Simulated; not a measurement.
# ρ(T) of BaSi2 (P-3m1) in two numbers

Aim: condense the phonon-limited resistivity of BaSi2 (P-3m1) into a transport Debye temperature and an amplitude, and test the fit on a temperature held back.

The resistivities were computed with an electronic-structure code (DFT PBEsol, scalar-relativistic, plane waves, PAW; PAW set soft_1) from the linearised Boltzmann equation with harmonic phonons, on q 3×3×3, k 15×15×9, scattering 24×24×16; the fit below is done by hand on them.

**1. Computed resistivities**

It takes space group P-3m1 (No. 164, trigonal). The conventional cell has a = 4.032 Å, b = 4.032 Å, c = 5.214 Å, α = 90.00°, β = 90.00°, γ = 120.00°. Ba on site a is surrounded by 12 Si at 3.27 to 3.74 Å. Around Si on site d lie 3 Si at 2.41 Å and 6 Ba at 3.27 to 3.74 Å.

This is the relaxed cell of the run, from steps not shown here.

The mean resistivity of the three axes from 50 to 800 K, with one row held back; the colder rows stay outside the fit and test it at the end:

```
T (K)  ρ (μΩ cm)
   50      1.139
   80      3.668
  100      5.767
  150      11.47
  200      17.25
  273          ?
  300      28.52
  400      39.47
  500      50.29
  600      61.04
  800      82.53
```

**2. Model and fit**

Bloch and Grüneisen's form is ρ(T) = A (T/Θ)⁵ J₅(Θ/T), with J₅(z) the integral of x⁵/((eˣ − 1)(1 − e⁻ˣ)) from 0 to z. It goes as T⁵ far below Θ and as A T/(4Θ) far above. For a trial Θ the best A is the geometric mean of ρ/[(T/Θ)⁵ J₅] over the rows, and the scatter of that ratio measures the fit:

```csv
Θ (K),A (μΩ cm),scatter (%)
182,59.88,27.2
244,87.88,14.6
274,103.7,8.5
304,121.3,4.8
334,140.8,8.7
380,174.9,19.1
456,244.3,37.2
```

The scatter is least at Θ = 304 K, with A = 121.3 μΩ cm (4.8 % r.m.s.).

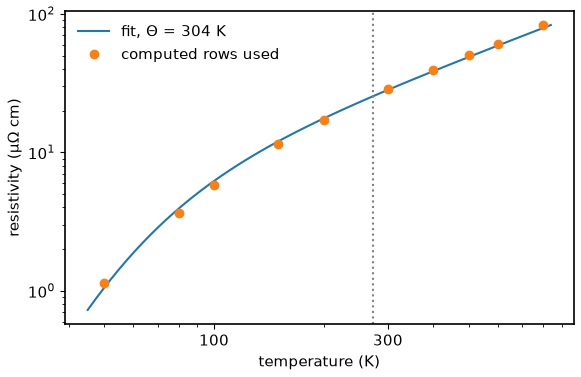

The fit through the rows used; the dotted line marks the temperature held back.

**3. The row held back**

At T = 273 K, Θ/T = 1.114, J₅ = 0.3591 and (T/Θ)⁵ = 0.5840, so the fit gives 25.43 μΩ cm. The computed value is 25.51 μΩ cm: the fit is off by -0.31 %. Outside its range, at 20 K, it gives 0.0186 against 0.0387 μΩ cm computed, 0.48 times that; at that temperature the run's own test moves by 15 % between meshes in the component that moves most. Among the rows used, the largest miss is +7.8 %, at 100 K.

**4. What the two numbers mean**

Θ = 304 K is 1.32 times ħω_log/k_B (231 K) and 0.51 of the highest phonon frequency (598 K). The high-temperature slope of the fit, A/(4Θ), is 0.0997 μΩ cm/K. The same slope from the run's transport coupling and plasma energy, 2π k_B λ_tr/(ħ ε₀ ω_p²) with λ_tr = 0.420, 0.420, 0.465 (xx, yy, zz) and ħω_p = 4.24, 4.24, 3.36 (xx, yy, zz) eV, is 0.118 μΩ cm/K in the mean of the axes, +18.4 % from it. For comparison, the computed rows rise by 0.107 μΩ cm/K between the two hottest.

**5. What came out**

* Θ: 304 K
* A: 121.3 μΩ cm
* scatter of the fit: 4.8 %
* held-back row at 273 K, fit against computed: 25.43 against 25.51 μΩ cm

In words: Two numbers, Θ = 304 K and A = 121 μΩ cm, hold the computed ρ(T) from 50 to 800 K within 4.78 % r.m.s. and predict the held-back row within 0.31 %. At 20 K, outside the rows fitted, it gives 0.48 times the computed value. The misses are not random: the largest is +7.8 %, at 100 K. By the run's own test the resistivity at 300 K moves by 9 % between its two finest scattering meshes, in the component that moves most. The mean hides an anisotropy: at 300 K the components are 22.6, 22.6, 40.4 (xx, yy, zz) μΩ cm. The relaxed volume lies -2.9 % from the database entry, whose temperature is not recorded here; volume shifts the phonons and ρ. The fit describes the calculation: impurities, thermal expansion, changes of phase and anharmonicity are in neither.

Run time: 83 s on 1 × NVIDIA GB200 (shared by up to 2 runs) with 16 threads of Arm Neoverse V2, shared host (DFPT phonons and electron-phonon coupling, PBEsol, BaSi2, 3 atoms, k-mesh 15×15×9, cutoff 420 eV, q-mesh 3×3×3, dense mesh 24×24×16).

[Logs are printed without paths, hosts, clocks, repeated set-up lines and the standing remarks that a program may print on its own settings, such as how far it seeks lower states.]

[Hosts, paths, dates, database ids (printed as entryN), source tags and the programs' standing remarks are cut or masked in the printed files.]
